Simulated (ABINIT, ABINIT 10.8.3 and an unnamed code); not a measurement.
**Excitons of RbPbCl3 (Pm-3m): kernels and approximations**

Wanted: excitons and ε₂ of RbPbCl3 (Pm-3m), with cost.

Main program and level: ABINIT 10.8.3 and the unnamed code; LDA and many-body steps on it, plane waves.

**1. Starting point**

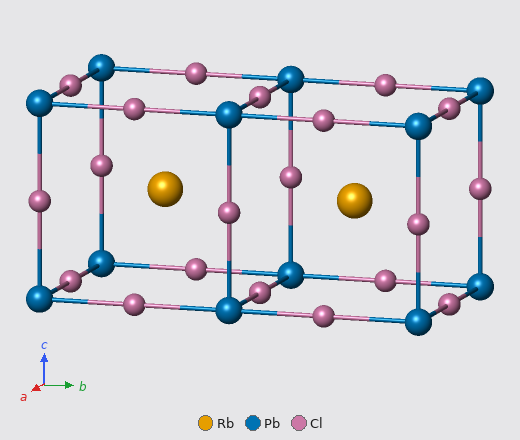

The starting structure, seen slightly off an axis (rubidium orange, lead blue, chlorine pink). 1×2×1 cells are drawn. Some periodic images of atoms are drawn too.

The cell and positions are those that the Materials Project relaxed with its own functionals (PBE, PBE+U or r2SCAN), kept fixed. Spin-orbit coupling is left out unless a step names it.

**2. Empty states on the mesh, 2×2×2 mesh, 127 bands**

This step: ABINIT 10.8.3; DFT, LDA, plane waves, norm-conserving pseudopotentials.

The sums over transitions need many empty states on a uniform mesh; this step solves for them.

run.abi reads:

```
acell 3*1.0 Angstrom
rprim 
  5.723076000000 0.000000000000 0.000000000000
  0.000000000000 5.723076000000 0.000000000000
  0.000000000000 0.000000000000 5.723076000000
ntypat 3
znucl 37 82 17
natom 5
typat 1 2 3 3 3
xred 
  0.500000000000 0.500000000000 0.500000000000
  -0.000000000000 -0.000000000000 -0.000000000000
  0.500000000000 -0.000000000000 -0.000000000000
  -0.000000000000 0.500000000000 -0.000000000000
  -0.000000000000 -0.000000000000 0.500000000000
pp_dirpath "pseudos"
pseudos "Rb.upf, Pb.upf, Cl.upf"
ecut 32
ngkpt 2 2 2
nshiftk 1
shiftk 0 0 0
kptopt 1
chksymbreak 0
iscf -2
irdden 1
istwfk *1
nband 127
nbdbuf 10
tolwfr 1e-09
nstep 60
prtvol 0
indata_prefix "in"
outdata_prefix "out"
tmpdata_prefix "tmp"
```

On the command line:

```bash
$ OMP_NUM_THREADS=1 mpirun -n 4 abinit run.abi > log
```

Numbers of over 12 decimals in the logs are rounded to 6 here.

The log of the run:

```text
.Version 10.8.3 of ABINIT. v10.8.2 released Aug 2026.

 Symmetries : space group Pm -3 m (#221); Bravais cP (primitive cubic)
[... echo of the input left out ...]
== DATASET  1 ==================================================================
-   mpi_nproc: 4, omp_nthreads: 1 (-1 if OMP is not activated)

--- !DatasetInfo
iteration_state: {dtset: 1, }
dimensions: {natom: 5, nkpt: 4, mband: 127, nsppol: 1, nspinor: 1, nspden: 1, mpw: 11056, }
cutoff_energies: {ecut:  32.0, pawecutdg:  -1.0, }
[...]
1.10304    1.11611    1.11611    1.11611    1.13671    1.13671    1.13671    1.13990
   1.14596    1.14596    1.18648    1.22065    1.22065    1.24569    1.24569    1.24569
   1.25025    1.30112    1.30112    1.30113    1.31220    1.31220    1.31220
 prteigrs : prtvol=0 or 1, do not print more k-points.

== END DATASET(S) ==============================================================
================================================================================

 -outvars: echo values of variables after computation  --------
            nband         127
             nkpt           4
          spgroup         221
 [... the other variables as echoed above ...]

 Calculation completed.
```

Run time: 70 s. Hardware: 4 MPI ranks of Intel Xeon Platinum 8488C (Sapphire Rapids), shared host; peak memory 0.52 GiB; 4.7 min of CPU time.

This step gave:

* gap: 2.011 eV
* k of the valence top: 0.5, 0.5, 0.5
* k of the conduction bottom: 0.5, 0.5, 0.5
* least direct gap: 2.011 eV
* k points computed: 4
* lowest point of the top converged band, above the valence top: 29.98 eV

On this mesh the gap is 2.011 eV.

The density comes from a self-consistent run that is not shown.

**3. Screening, 2×2×2 mesh, 117 bands, screening to 98 eV**

The RPA dielectric matrix is built and inverted for each q.

This step: RPA screening on LDA, plane waves, norm-conserving pseudopotentials.

run.abi, as its differences from that of step 2:

```diff
@@ -23,10 +23,11 @@
 chksymbreak 0
-iscf -2
-irdden 1
 istwfk *1
-nband 127
-nbdbuf 10
-tolwfr 1e-09
-nstep 60
-prtvol 0
+occopt 1
+irdwfk 1
+optdriver 3
+nband 117
+ecuteps 3.6
+inclvkb 2
+awtr 1
+symchi 1
 indata_prefix "in"
```

The log of the run:

```text
.Version 10.8.3 of ABINIT. v10.8.2 released Aug 2026.

 Symmetries : space group Pm -3 m (#221); Bravais cP (primitive cubic)
[... echo of the input left out ...]
== DATASET  1 ==================================================================
-   mpi_nproc: 4, omp_nthreads: 1 (-1 if OMP is not activated)

--- !DatasetInfo
iteration_state: {dtset: 1, }
dimensions: {natom: 5, nkpt: 4, mband: 117, nsppol: 1, nspinor: 1, nspden: 1, mpw: 11056, }
cutoff_energies: {ecut:  32.0, pawecutdg:  -1.0, }
[...]
--------------------------------------------------------------------------------
[... chi0 elements left out ...]
 For q-point:  0.000010 0.000020 0.000030
  dielectric constant =   6.6998
  dielectric constant without local fields =   7.5966

  Average fulfillment of the sum rule on Im[epsilon] for q-point    1 :     52.03  [%]
[... wings left out ...]
  q-point number  2        q = ( 0.500000, 0.000000, 0.000000) [r.l.u.]
--------------------------------------------------------------------------------
[... chi0 elements left out ...]
  Average fulfillment of the sum rule on Im[epsilon] for q-point    2 :     59.62  [%]

 [... 2 further q-points ...]
```

Run time: 52 s. Hardware: 4 MPI ranks; peak memory 1.6 GiB; 3.5 min of CPU time.

Numbers from this step:

| Item | Value |
| --- | --- |
| ε∞ with local fields, on this mesh, along the program's q direction | 6.700 |
| the same without local fields | 7.597 |
| plasma frequency | 19.56 eV |
| plane waves in the screening matrix | 437 |

Local fields lower ε∞ by 12 %. On a Γ-centred mesh this coarse the value itself is usually too large, while a short band sum pulls it down.

**4. Self-energy, 2×2×2 mesh, 117 bands, screening to 98 eV**

The self-energy is evaluated for the states that the input lists, and the levels follow from it, in one-shot runs by the linearised quasiparticle equation.

This step: G0W0 on LDA, plane waves, norm-conserving pseudopotentials.

run.abi, as its differences from that of step 3:

```diff
@@ -26,8 +26,17 @@
 irdwfk 1
-optdriver 3
+optdriver 4
 nband 117
+gwcalctyp 0
+ecutsigx 32
+symsigma 1
+nkptgw 2
+kptgw 
+  0.5000000000 0.5000000000 0.5000000000
+  0.0000000000 0.0000000000 0.0000000000
+bdgw 
+  23 29
+  24 29
 ecuteps 3.6
-inclvkb 2
-awtr 1
-symchi 1
+irdscr 1
+ppmodel 1
 indata_prefix "in"
```

The log of the run:

```text
.Version 10.8.3 of ABINIT. v10.8.2 released Aug 2026.

 Symmetries : space group Pm -3 m (#221); Bravais cP (primitive cubic)
[... echo of the input left out ...]
== DATASET  1 ==================================================================
-   mpi_nproc: 4, omp_nthreads: 1 (-1 if OMP is not activated)

--- !DatasetInfo
iteration_state: {dtset: 1, }
dimensions: {natom: 5, nkpt: 4, mband: 117, nsppol: 1, nspinor: 1, nspden: 1, mpw: 11056, }
cutoff_energies: {ecut:  32.0, pawecutdg:  -1.0, }
[...]
Band     E0 <VxcDFT>   SigX SigC(E0)      Z dSigC/dE  Sig(E)    E-E0       E
[...]
28   5.837  -6.576  -2.427  -2.870   0.846  -0.182  -5.494   1.082   6.919
       29   5.837  -6.576  -2.427  -2.870   0.846  -0.182  -5.494   1.082   6.919

== END DATASET(S) ==============================================================
================================================================================

 -outvars: echo values of variables after computation  --------
           etotal      0.0000000000E+00
            nband         117
             nkpt           4
          spgroup         221
 [... the other variables as echoed above ...]

 Calculation completed.
```

The job ended after 23 s (4 MPI ranks; peak memory 1.4 GiB; 89 s of CPU time).

This step gave:

```yaml
g0w0_gap_on_the_points_computed: 3.638 eV
starting_gap_on_the_mesh: 2.011 eV
k_of_the_valence_top: 0.5, 0.5, 0.5
k_of_the_conduction_bottom: 0.5, 0.5, 0.5
least_direct_g0w0_gap_on_the_computed_points: 3.638 eV
```

The gap on the mesh goes from 2.01 eV to 3.64 eV, a correction of +1.63 eV.

The gap opens by 1.627 eV; the next steps shift the empty bands rigidly by 1.627 eV.

**5. Excitons**

Optical absorption needs the electron-hole interaction, solved here in a basis of vertical transitions on the mesh.

This step: Bethe-Salpeter equation on LDA with a scissors shift, plane waves, norm-conserving pseudopotentials.

run.abi, as its differences from that of step 4:

```diff
@@ -26,17 +26,17 @@
 irdwfk 1
-optdriver 4
-nband 117
-gwcalctyp 0
-ecutsigx 32
-symsigma 1
-nkptgw 2
-kptgw 
-  0.5000000000 0.5000000000 0.5000000000
-  0.0000000000 0.0000000000 0.0000000000
-bdgw 
-  23 29
-  24 29
+optdriver 99
+bs_calctype 1
+mbpt_sciss 1.627 eV
+bs_loband 18
+nband 36
+bs_exchange_term 1
+bs_coulomb_term 11
+bs_coupling 0
+bs_algorithm 1
+bs_freq_mesh 0 10 0.1 eV
+zcut 0.15 eV
 ecuteps 3.6
+ecutwfn 16
+inclvkb 2
 irdscr 1
-ppmodel 1
 indata_prefix "in"
```

The log of the run:

```text
.Version 10.8.3 of ABINIT. v10.8.2 released Aug 2026.

 Symmetries : space group Pm -3 m (#221); Bravais cP (primitive cubic)
[... echo of the input left out ...]
== DATASET  1 ==================================================================
-   mpi_nproc: 4, omp_nthreads: 1 (-1 if OMP is not activated)

--- !DatasetInfo
iteration_state: {dtset: 1, }
dimensions: {natom: 5, nkpt: 4, mband: 36, nsppol: 1, nspinor: 1, nspden: 1, mpw: 3912, }
cutoff_energies: {ecut:  16.0, pawecutdg:  -1.0, }
electrons: {nelect:   5.20000000E+01, charge:   0.00000000E+00, occopt:   1.00000000E+00, tsmear:   1.00000000E-02, }

 Exciton: Calculation of dielectric properties by solving the Bethe-Salpeter equation
 in frequency domain and reciprocal space on a transitions basis set.
 Based on a program developed by L. Reining, V. Olevano, F. Sottile,
 S. Albrecht, and G. Onida. Incorporated in ABINIT by M. Giantomassi.

.Using double precision arithmetic ; gwpc =  8

[... cell and pseudopotentials left out ...]
--------------------------------------------------------------------------------

 ==== K-mesh for the wavefunctions ====
 Number of points in the irreducible wedge :     4
[... list of points left out ...]
 Together with 48 symmetry operations and time-reversal symmetry
 yields     8 points in the full Brillouin Zone.

 ==== Q-mesh for the screening function ====
 Number of points in the irreducible wedge :     4
[... list of points left out ...]
 Together with 48 symmetry operations and time-reversal symmetry
 yields     8 points in the full Brillouin Zone.

 vcoul_init : cutoff-mode = AUXILIARY_FUNCTION
 q-points for optical limit:   1
     1)      0.000010    0.000020    0.000030
 setmesh: FFT mesh size selected  =    30x   30x   30
          total number of points  =        27000

 ==== Fundamental parameters for the solution of the Bethe-Salpeter equation: ====
 Algorithm: Direct diagonalization.
 Dimension of the v, W matrices,  npweps  = 437
 Cutoff for the wavefunctions,    npwwfn  = 3887
 Number of k-points in the IBZ,   nkibz   = 4
 Highest empty band included,     nband   = 36
 === Spin UP ===
 Number of resonant transitions          720
 Lowest occupied state                   18
 Highest occupied state                  26
 Lowest unoccupied state                 27
 Highest unoccupied state                36
 Minimum frequency [eV]           Emin    =   0.00
 Maximum frequency [eV]           Emax    =  10.00
 Frequency step [eV]              dE      =   0.10
 Lorentzian broadening [eV]       eta     =   0.15
 RPA L0 with KS energies and KS wavefunctions
 Scissors operator energy [eV] =          1.63
 Local fields effects (v term) included
 Excitonic effects (W term) included
 Full W_GG' included
 W is read from an external SCR file
 Resonant-only calculation (Hermitian case)

 Calculating epsilon_Macro(q-->0,w), along the following directions:
 q = (  1.721268  0.000000  0.000000) [r.l.u.]
 q = (  0.000000  1.721268  0.000000) [r.l.u.]
 q = (  0.000000  0.000000  1.721268) [r.l.u.]
 q = (  1.721268  0.000000  0.000000) [r.l.u.]
 q = (  0.000000  1.721268  0.000000) [r.l.u.]
 q = (  0.000000  0.000000  1.721268) [r.l.u.]
 Number of electrons calculated from density =   51.9570; Expected =   52.0000
 average of density, n =  0.041073
 r_s =    1.7980
 omega_plasma =   19.5495 [eV]

. Writing resonant excitonic Hamiltonian on file out_BSR; file size=   0.00 [Gb].
 Direct diagonalization of the resonant excitonic Hamiltonian, Matrix size= 720
. Using LAPACK sequential version.
 Excitonic eigenvalues in eV up to n=   32
   2.97107   2.97115   2.97125   4.13003   4.13003   4.13003   4.37045   4.37047
   4.37051   4.63008   4.63010   4.63023   4.63171   4.63187   4.63198   4.79485
   4.79493   4.80262   5.08489   5.08503   5.08515   5.38377   5.38378   5.38385
   5.42733   5.42735   5.42737   5.43073   5.43074   5.43075   5.57587   5.57589

 First excitonic eigenvalue=    2.97 [eV]
 Last  excitonic eigenvalue=   13.95 [eV]

 GW  direct gap       3.64  0.00 [eV]
 EXC direct gap       2.97  0.00 [eV]
 EXC binding energy   0.67  0.00 [eV]

 Excitonic eigenvalues up to the GW energy gap [eV]
  1 (  2.97  0.00)
  2 (  2.97  0.00)
  3 (  2.97  0.00)

 Macroscopic dielectric function:
 omega [eV] <KS_RPA_nlf>  <GW_RPA_nlf>  <BSE>
   0.0000   6.8655   0.0000   4.9035   0.0000   6.3060   0.0000
   0.1000   6.8726   0.0220   4.9052   0.0050   6.3103   0.0130
   0.2000   6.8944   0.0444   4.9101   0.0100   6.3232   0.0262
   0.3000   6.9311   0.0679   4.9185   0.0151   6.3450   0.0397
   0.4000   6.9836   0.0931   4.9302   0.0203   6.3757   0.0536
   0.5000   7.0533   0.1206   4.9454   0.0256   6.4159   0.0682
   0.6000   7.1418   0.1513   4.9642   0.0311   6.4661   0.0837
   0.7000   7.2515   0.1865   4.9867   0.0368   6.5267   0.1004
   0.8000   7.3856   0.2279   5.0131   0.0428   6.5988   0.1183
   0.9000   7.5485   0.2776   5.0436   0.0491   6.6832   0.1381

 Writing KS-RPA macroscopic dielectric function without local fields to file: out_RPA_NLF_MDF
 Writing GW-RPA macroscopic dielectric function without local fields to file: out_GW_NLF_MDF
 Writing EXC Macroscopic dielectric function to file: out_EXC_MDF

== END DATASET(S) ==============================================================
================================================================================

 -outvars: echo values of variables after computation  --------
           etotal      0.0000000000E+00
            nband          36
             nkpt           4
          spgroup         221
 [... the other variables as echoed above ...]

 Calculation completed.
```

Run time: 37 s. Hardware: 4 MPI ranks; peak memory 0.63 GiB.

Numbers from this step:

* direct gap of the transition levels: 3.638 eV
* transitions in the window: 720
* first strong exciton (over a fiftieth of the strongest listed): 2.971 eV
* lowest state: 2.971 eV
* binding of the lowest state below the direct gap: 0.6669 eV
* Coulomb term of one mesh cell: 0.5333 eV

The binding is 1.3 times the screened Coulomb term of one mesh cell (0.53 eV), so it is not shown settled.

The lowest state lies at 2.971 eV, 0.667 eV under the direct gap.

Lines within 3 meV are set at the lowest of them, and the highest group, which the list may cut short, is left out; lines within 3 meV are set at the lowest of them, and the highest group, which the list may cut short, is left out. Lines of the exciton spectrum (strongest = 100):

```csv
position (eV),lines merged,"oscillator strength, relative"
2.971,3,100
4.130,3,55
4.370,3,0.0
```

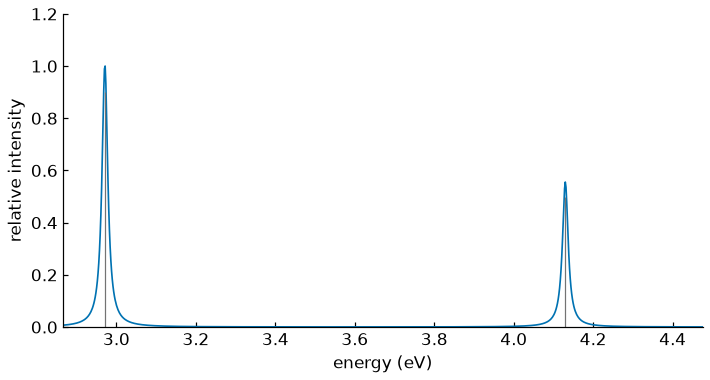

The exciton spectrum, broadened with Lorentzians of width 0.017 eV; bars mark the lines.

The ε₂ has structure finer than the step of the table below, so its rows give means over 0.5 eV, whole bins alone (the curve runs from 0 to 10 eV). Peaks (eV: height): BSE 3.00: 28.3, 4.10: 16.3; no electron-hole interaction 3.60: 12.7, 4.80: 16.2, 6.00: 14.9, 6.40: 9.50, 8.70: 3.78; Kohn-Sham, no shift 2.00: 13.4, 3.20: 17.1, 4.40: 14.5, 4.80: 9.79, 7.10: 3.85.

Mean over the three Cartesian directions of q; broadening 0.15 eV; transition window only. Limits: finite bands, cutoff and mesh; no spin-orbit coupling; coarse k mesh; exciton not shown settled in the k mesh. ε₂ against photon energy; means over each step:

```csv
photon energy (eV),BSE,no electron-hole interaction,"Kohn-Sham, no shift"
0.5,0.0694,0.0258,0.125
1.0,0.163,0.0564,0.362
1.5,0.336,0.0992,1.51
2.0,0.805,0.172,8.29
2.5,3.79,0.336,2.47
3.0,17.8,0.988,7.93
3.5,3.93,7.34,6.82
4.0,9.68,3.64,5.34
4.5,5.93,4.86,10.6
5.0,4.97,9.46,5.32
5.5,2.37,4.08,1.33
6.0,1.75,10.8,1.09
6.5,0.798,6.83,1.36
7.0,0.860,1.61,2.73
7.5,1.56,1.10,1.88
8.0,2.20,1.27,1.83
8.5,1.86,2.34,1.91
9.0,1.63,2.27,1.73
9.5,0.964,1.86,1.31
```

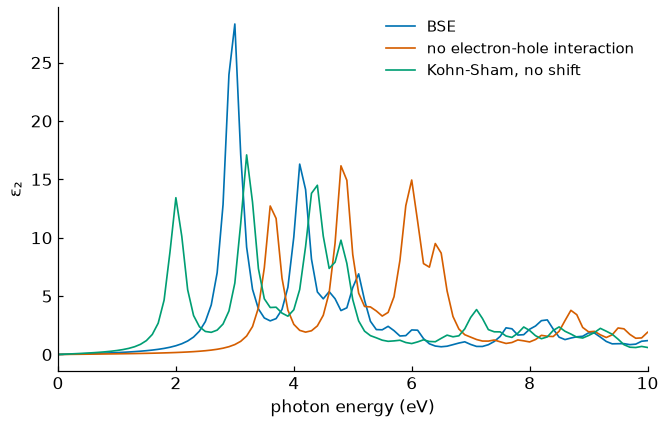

ε₂ against photon energy.

**6. Triplet (no exchange term)**

run.abi, as its differences from that of step 5:

```diff
@@ -30,4 +30,4 @@
 bs_loband 18
-nband 36
-bs_exchange_term 1
+nband 30
+bs_exchange_term 0
 bs_coulomb_term 11
@@ -35,3 +35,3 @@
 bs_algorithm 1
-bs_freq_mesh 0 10 0.1 eV
+bs_freq_mesh 0 8 0.05 eV
 zcut 0.15 eV
```

The log of the run:

```text
.Version 10.8.3 of ABINIT. v10.8.2 released Aug 2026.

 Symmetries : space group Pm -3 m (#221); Bravais cP (primitive cubic)
[... echo of the input left out ...]
== DATASET  1 ==================================================================
-   mpi_nproc: 4, omp_nthreads: 1 (-1 if OMP is not activated)

--- !DatasetInfo
iteration_state: {dtset: 1, }
dimensions: {natom: 5, nkpt: 4, mband: 30, nsppol: 1, nspinor: 1, nspden: 1, mpw: 3912, }
cutoff_energies: {ecut:  16.0, pawecutdg:  -1.0, }
electrons: {nelect:   5.20000000E+01, charge:   0.00000000E+00, occopt:   1.00000000E+00, tsmear:   1.00000000E-02, }

 Exciton: Calculation of dielectric properties by solving the Bethe-Salpeter equation
 in frequency domain and reciprocal space on a transitions basis set.
 Based on a program developed by L. Reining, V. Olevano, F. Sottile,
 S. Albrecht, and G. Onida. Incorporated in ABINIT by M. Giantomassi.

.Using double precision arithmetic ; gwpc =  8

[... cell and pseudopotentials left out ...]
--------------------------------------------------------------------------------

 ==== K-mesh for the wavefunctions ====
 Number of points in the irreducible wedge :     4
[... list of points left out ...]
 Together with 48 symmetry operations and time-reversal symmetry
 yields     8 points in the full Brillouin Zone.

 ==== Q-mesh for the screening function ====
 Number of points in the irreducible wedge :     4
[... list of points left out ...]
 Together with 48 symmetry operations and time-reversal symmetry
 yields     8 points in the full Brillouin Zone.

 vcoul_init : cutoff-mode = AUXILIARY_FUNCTION
 q-points for optical limit:   1
     1)      0.000010    0.000020    0.000030
 setmesh: FFT mesh size selected  =    30x   30x   30
          total number of points  =        27000
[...]
q = (  0.000000  0.000000  1.721268) [r.l.u.]
 Number of electrons calculated from density =   51.9570; Expected =   52.0000
 average of density, n =  0.041073
 r_s =    1.7980
 omega_plasma =   19.5495 [eV]

. Writing resonant excitonic Hamiltonian on file out_BSR; file size=   0.00 [Gb].
 Direct diagonalization of the resonant excitonic Hamiltonian, Matrix size= 288
. Using LAPACK sequential version.
 Excitonic eigenvalues in eV up to n=   32
   2.83566   2.84046   2.84503   4.07202   4.07278   4.07353   4.35227   4.35727
   4.36287   4.51692   4.51707   4.51739   4.52689   4.52692   4.52696   4.79483
   4.79827   4.81000   4.97484   4.98308   4.99099   5.35299   5.35521   5.35753
   5.36220   5.36222   5.36231   5.38609   5.38802   5.39053   5.52687   5.52691

 First excitonic eigenvalue=    2.84 [eV]
 Last  excitonic eigenvalue=   11.11 [eV]

 GW  direct gap       3.64  0.00 [eV]
 EXC direct gap       2.84  0.00 [eV]
 EXC binding energy   0.80  0.00 [eV]

 Excitonic eigenvalues up to the GW energy gap [eV]
  1 (  2.84  0.00)
  2 (  2.84  0.00)
  3 (  2.85  0.00)

 Macroscopic dielectric function:
 omega [eV] <KS_RPA_nlf>  <GW_RPA_nlf>  <BSE>
   0.0000   6.5053   0.0000   4.6014   0.0000   6.1601   0.0000
   0.0500   6.5071   0.0109   4.6019   0.0024   6.1613   0.0074
   0.1000   6.5124   0.0218   4.6031   0.0049   6.1649   0.0147
[...]
0.4000   6.6226   0.0924   4.6276   0.0199   6.2391   0.0610
   0.4500   6.6550   0.1058   4.6347   0.0225   6.2606   0.0693

 Writing KS-RPA macroscopic dielectric function without local fields to file: out_RPA_NLF_MDF
 Writing GW-RPA macroscopic dielectric function without local fields to file: out_GW_NLF_MDF
 Writing EXC Macroscopic dielectric function to file: out_EXC_MDF

== END DATASET(S) ==============================================================
================================================================================

 -outvars: echo values of variables after computation  --------
           etotal      0.0000000000E+00
            nband          30
             nkpt           4
          spgroup         221
 [... the other variables as echoed above ...]

 Calculation completed.
```

It took 12 s on 4 MPI ranks; peak memory 0.56 GiB; 44 s of CPU time.

The lowest triplet lies at 2.836 eV; without spin-orbit coupling triplets are dark, so no spectrum is read.

(Continued in part 2 of 2.)

[Paths, hosts, dates, memory and timing lines, banners, echoed tables and standing remarks are left out of the program output.]

[Logs are printed without paths, hosts, clocks, repeated set-up lines and the standing remarks that a program may print on its own settings, such as how far it seeks lower states.]

[Runs of the session that timed out or met a known fault of the program may be left out.]

[Hosts, paths, dates, database ids (printed as entryN), source tags and the programs' standing remarks are cut or masked in the printed files.]

[G0W0 gaps are taken among the corrected bands and points alone; a level outside them can change the order at an edge.]

[Where the unnamed code stands beside ABINIT at settings called matched, ABINIT's density can come from a denser mesh and the files from another edition; pairs whose starting gaps differed by over 0.03 eV were left out, so agreement reads better than it is.]
